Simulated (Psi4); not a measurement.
# C2H3ClO (acetyl chloride) at B3LYP/6-31G(d) (spherical functions)

Aim: the vertical singlet–triplet gap of C2H3ClO (acetyl chloride) at B3LYP/6-31G* (spherical functions), from 2 runs. 

Program for the calculation: Psi4 1.11.

**Experimental background.**

From NIST CCCBDB, for the gas: dipole moment 2.72 D.

The runs below are set against these values where they give the same quantity.

### Step 1. The molecule

C2H3ClO has 7 atoms, charge 0, and is taken as a singlet. As SMILES, `CC(=O)Cl`. The coordinates come from a PBE0-D4/def2-TZVP relaxation.

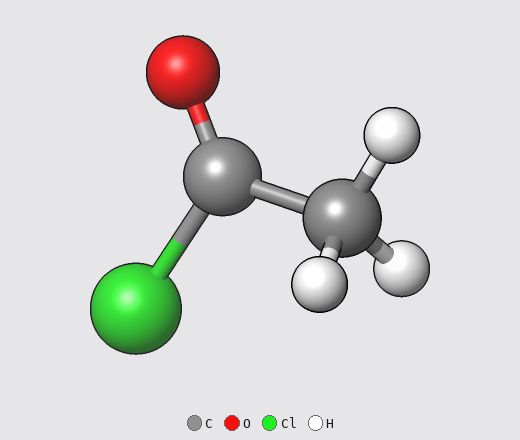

Viewed from a chosen angle; carbon grey, oxygen red, chlorine green, hydrogen white.

### Step 2. Energy and forces at B3LYP/6-31G(d) (spherical functions)

Contents of c2h3clo.in:

```
memory 1600 mb

molecule {
  C      0.144710     0.666770     0.108700
  C      0.017280    -0.815930     0.021550
  O      0.681540    -1.630880     0.555040
  Cl    -1.337090    -1.306820    -1.047030
  H      0.973300     0.921250     0.767410
  H     -0.788440     1.089970     0.484050
  H      0.308710     1.075650    -0.889730
  symmetry c1
}

set {
  basis 6-31G*
  puream true
  e_convergence 1e-09
  d_convergence 1e-08
  scf_type pk
  dft_radial_points 99
  dft_spherical_points 590
}

E, wfn = gradient("b3lyp", return_wfn=True)
oeprop(wfn, "MAYER_INDICES", "LOWDIN_CHARGES", "DIPOLE")
print_variables()
```

Command:

```console
$ psi4 c2h3clo.in c2h3clo.out -n 1
```

c2h3clo.out:

```text
[...]
  Running in c1 symmetry.
[...]
  Nuclear repulsion =  149.658224700313241
[...]
  Multiplicity = 1
[...]
  Nalpha       = 20
  Nbeta        = 20
[...]
    Number of basis functions: 66
[...]
   @RKS iter   1:  -613.22808465948640   -1.81168e-01   1.03541e-02 ADIIS/DIIS
[...]
   @RKS iter  12:  -613.43872559771660   -9.09495e-13   4.07659e-09 DIIS
[...]
    Orbital Energies [Eh]
    ---------------------
    Doubly Occupied:
       1A   -101.526486     2A    -19.182598     3A    -10.339094
       4A    -10.214197     5A     -9.461024     6A     -7.223001
       7A     -7.215232     8A     -7.213953     9A     -1.102501
      10A     -0.857446    11A     -0.769874    12A     -0.565402
      13A     -0.498214    14A     -0.482771    15A     -0.476928
      16A     -0.425327    17A     -0.404805    18A     -0.326291
      19A     -0.322878    20A     -0.297421
[...]
  @RKS Final Energy:  -613.43872559771660
   => Energetics <=
    Nuclear Repulsion Energy =            149.6582247003132409
    One-Electron Energy =               -1140.2583495144785957
    Two-Electron Energy =                 416.5564489179509451
    DFT Exchange-Correlation Energy =     -39.3950497015022236
    Empirical Dispersion Energy =           0.0000000000000000
    VV10 Nonlocal Energy =                  0.0000000000000000
    Total Energy =                       -613.4387255977165978
[...]
  -Total Gradient:
     Atom            X                  Y                   Z
    ------   -----------------  -----------------  -----------------
       1        0.000019068162    -0.005295841542     0.000093197819
       2        0.003552677211    -0.009290468037     0.002880322650
       3       -0.013076007885     0.015118819465    -0.010500459885
       4        0.010440811480     0.003992141972     0.008245598986
       5       -0.001603404468    -0.000894325495    -0.001267126024
       6        0.001451828955    -0.001828813557    -0.001134145817
       7       -0.000786941651    -0.001801219962     0.001681055118
[...]
 Multipole Moments:
 ------------------------------------------------------------------------------------
     Multipole            Electronic (a.u.)      Nuclear  (a.u.)        Total (a.u.)
 ------------------------------------------------------------------------------------
 L = 1.  Multiply by 2.5417464519 to convert [e a0] to [Debye]
 Dipole X            :         -2.4275613            2.5048252            0.0772638
 Dipole Y            :         -4.7164416            5.8006042            1.0841626
 Dipole Z            :         -1.8787838            1.9296136            0.0508298
 Magnitude           :                                                    1.0881002
[...]
```

Run time: 9.9 s. Hardware: 1 thread of Intel Xeon 6975P-C (Granite Rapids), shared host; peak memory 0.9 GiB.

### Step 3. The triplet: a single-point energy at UB3LYP/6-31G(d) (spherical functions)

Contents of input.dat:

```
memory 1600 mb

molecule molecule1 {
  0 3
  C      0.27346227     1.26001269     0.20541323
  C      0.03265447    -1.54188424     0.04072360
  O      1.28792394    -3.08191654     1.04887359
  Cl    -2.52673390    -2.46953189    -1.97859994
  H      1.83927044     1.74091019     1.45019473
  H     -1.48993567     2.05974478     0.91472193
  H      0.58337735     2.03268391    -1.68134602
  units bohr
  symmetry c1
}

set reference uks
set puream true
set e_convergence 1e-09
set d_convergence 1e-08
set scf_type pk
set dft_radial_points 99
set dft_spherical_points 590
set maxiter 100

energy_value, wavefunction = energy('b3lyp/6-31G*', return_wfn=True)
oeprop(wavefunction, 'LOWDIN_CHARGES', 'QUADRUPOLE', 'MULLIKEN_CHARGES')
print_variables()
```

Command:

```console
$ psi4 -i input.dat -o output.dat -n 1
```

output.dat, shortened:

```text
[...]
  Running in c1 symmetry.
[...]
  Nuclear repulsion =  149.658224912953017
[...]
  Multiplicity = 3
[...]
  Nalpha       = 21
  Nbeta        = 19
[...]
    Number of basis functions: 66
[...]
   @UKS iter   1:  -612.79975827660598    2.47158e-01   1.31977e-02 DIIS/ADIIS
[...]
   @UKS iter  16:  -613.26497403859980   -1.02318e-12   3.77715e-09 DIIS
[...]
   @S^2 Observed:                2.006242870E+00
[...]
  @UKS Final Energy:  -613.26497403859980
   => Energetics <=
    Nuclear Repulsion Energy =            149.6582249129530169
    One-Electron Energy =               -1139.8496494051942136
    Two-Electron Energy =                 416.3364757012657833
    DFT Exchange-Correlation Energy =     -39.4100252476245032
    Empirical Dispersion Energy =           0.0000000000000000
    VV10 Nonlocal Energy =                  0.0000000000000000
    Total Energy =                       -613.2649740385999166
[...]
 Multipole Moments:
 ------------------------------------------------------------------------------------
     Multipole            Electronic (a.u.)      Nuclear  (a.u.)        Total (a.u.)
 ------------------------------------------------------------------------------------
 L = 1.  Multiply by 2.5417464519 to convert [e a0] to [Debye]
 Dipole X            :         -2.4035620            2.5048252            0.1012631
 Dipole Y            :         -5.1117395            5.8006042            0.6888647
 Dipole Z            :         -1.8557346            1.9296136            0.0738790
 Magnitude           :                                                    0.7001764
 L = 2.  Multiply by 1.3450342976 to convert [e a0^2] to [Debye ang]
 Quadrupole XX       :       -128.4080306          106.0367521          -22.3712784
 Quadrupole XY       :        -29.9743682           31.0841566            1.1097884
[...]
  Mulliken Charges: (a.u.)
   Center  Symbol    Alpha    Beta     Spin     Total
       1     C     3.24924  3.21195  0.03729 -0.46119
       2     C     3.31726  2.62284  0.69442  0.05990
       3     O     4.55482  3.59838  0.95644 -0.15321
       4    CL     8.60784  8.38583  0.22201  0.00633
       5     H     0.40836  0.41128 -0.00292  0.18035
       6     H     0.43111  0.38491  0.04620  0.18398
       7     H     0.43137  0.38481  0.04655  0.18382
   Total alpha = 21.00000, Total beta = 19.00000, Total charge = -0.00000
  Lowdin Charges: (a.u.)
[...]
```

It took 14 s on 1 thread of Intel Xeon 6975P-C (Granite Rapids), shared host; peak memory 0.9 GiB.

### Step 4. Outcome

Level: B3LYP/6-31G* (spherical functions).

```
                                        quantity          value
                           singlet: total energy  -613.43873 Eh
                          singlet: dipole moment         2.77 D
                            singlet: HOMO energy       -8.09 eV
                            singlet: LUMO energy       -0.98 eV
                          singlet: HOMO–LUMO gap        7.11 eV
               singlet: largest force on an atom     1.161 eV/Å
                           triplet: total energy  -613.26497 Eh
                          triplet: dipole moment         1.78 D
     triplet: HOMO energy (highest over α and β)       -3.36 eV
                                   triplet: ⟨S²⟩          2.006
vertical energy of the triplet above the singlet       4.728 eV
```

**Reading.** At this shape the triplet lies 4.73 eV (456 kJ/mol) above the singlet. The largest force (singlet) is 1.16 eV/Å: the shape isn't a stationary point for this species at this level. At B3LYP/6-31G*: The measured dipole moment is 2.72 D (NIST CCCBDB); the computed value is 0.05 D (1.7 %) too high. Mulliken charges (triplet) run from -0.46 on C1 to +0.18 on H6; they depend strongly on the basis.
